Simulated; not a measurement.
Single-point calculation of GeI3

System: GeI3, multiplicity 2.
Method: UKS LC-wPBE with omega 0.15 1/bohr/def2-TZVPD.

The geometry comes from this level: PBE0-D4/def2-SVPD.

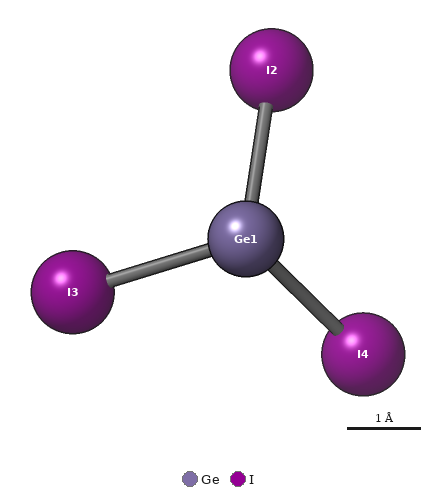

**Figure 1.** The structure as given in the input (ball-and-stick view, seen on its broad side; atoms are numbered from 1 in the order of the input). Sticks mark near contacts.

Input:
```yaml
crystal:
  periodic: [false, false, false]
  atoms:
    - {symbol: Ge, position_ang: [-0.038348, -0.000058, 0.960843]}
    - {symbol: I, position_ang: [2.388106, -0.032888, -0.224891]}
    - {symbol: I, position_ang: [-1.146468, 2.075408, -0.367231]}
    - {symbol: I, position_ang: [-1.203290, -2.042463, -0.368721]}
basis:
  gaussian: {orbitals: def2-TZVPD, initial_orbitals: start.molden}
magnetization: {spin_polarized: true, initial_magnetization: 1}
hamiltonian: {xc: {name: LC-wPBE, parameters: {omega: 0.15/bohr}}}
scf: {omitted_lower_state_checks: [starts]}
output: {orbitals: {seedname: orbitals}}
```

Command:
```bash
dft run in.yaml --threads 4 --pin off --events-out ev --progress --plain --max-ram 3916MiB
```

Output:
```
Functional definition: LC-wPBE
  name "LC-wPBE"
  cite "Vydrov & Scuseria, J. Chem. Phys. 125, 234109 (2006) doi:10.1063/1.2409292"
  cite "Heyd & Scuseria, J. Chem. Phys. 120, 7274 (2004) doi:10.1063/1.1668634"
  cite "Ernzerhof & Perdew, J. Chem. Phys. 109, 3313 (1998) doi:10.1063/1.476928"
  cite "Perdew, Burke & Ernzerhof, Phys. Rev. Lett. 77, 3865 (1996) doi:10.1103/PhysRevLett.77.3865"
  parent pbe
  parameter omega = 0.4/bohr
  exchange = pbe_x_sr(omega) + exact_x_lr(omega)
  correlation = pbe_c
  with omega = 0.15/bohr from the input
these checks for a lower state are left out or cut short: starts
1615 factors; their error is unknown
166 factors; integrals over basis functions are off by at most 1.7e-5 eV
mean field evaluation 1: about -80815.1348 eV, gradient 7.1e0 eV
mean field evaluation 2: about -80815.2183 eV, gradient 9.5e-2 eV
mean field evaluation 4: about -80815.1944 eV, gradient 1.4e-3 eV
mean field evaluation 8: about -80815.1944 eV, gradient 4.4e-5 eV
mean field -80815.19439143 eV, -2969.9036153788 hartree, gradient 1.2e-6 eV, S^2 0.758222; 0 other end points of the search recorded, 0 dependent functions left out
reference -80815.19439148 eV, -2969.9036153806 hartree; 54, 53 occupied and 177, 178 virtual orbitals, 1615 factors
Total energy: -80815.19439148 eV, -2969.9036153806 hartree
Checks for a lower state left out: starts
```

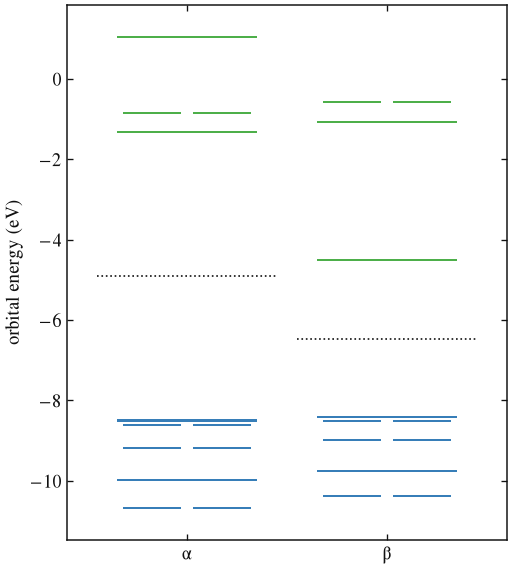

**Figure 2.** Orbital energies near the frontier for α and β spins; the dotted line parts filled from empty levels, and levels within 0.02 eV of each other stand side by side. α: highest filled −8.49 eV, lowest empty −1.32 eV, 7.17 eV apart; β: highest filled −8.41 eV, lowest empty −4.52 eV, 3.89 eV apart.

Results in brief:

| quantity | value |
| --- | --- |
| outcome | converged |
| total energy | −80815.1944 eV |
| ⟨S²⟩ | 0.758 |
| SCF solution under orbital rotations | stable |
| HOMO (either spin) | −8.41 eV |
| LUMO (either spin) | −4.52 eV |
| hardware | 4 threads of Arm Neoverse V2, 23 GiB of memory available, shared host |
| wall time | 14 s (CPU time 52 s) |
| peak memory | 0.99 GiB |
